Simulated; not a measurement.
# Relaxation around F on the O site in VO₂F

F on the O site in VO₂F, a crystal with space group Cc: neutral, in a supercell of 64 atoms whose total spin moment was set to 1 μB. The atoms were relaxed with PBEsol.

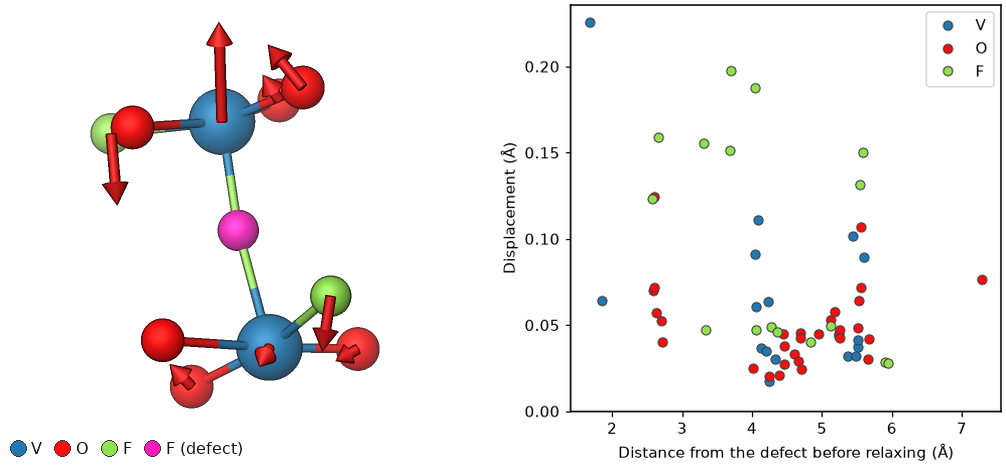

Left: the surroundings of the defect before relaxing, with arrows 7 times as long as the displacements. Right: how far each other atom moves.

The nearest neighbours of the F atom are two V. Their distance from it grows from 1.77 to 1.89 Å on average. The largest displacement of another atom is 0.23 Å; beyond 5.1 Å, half the shortest distance between a defect and its periodic image, no atom moves by more than 0.16 Å.

The run (relaxation of atoms, PBEsol, spin-polarised, V16O31F17, 64 atoms, k-mesh 1×1×1, cutoff 420 eV) took 6.2 min on 4 threads of Arm Neoverse V1, shared host.
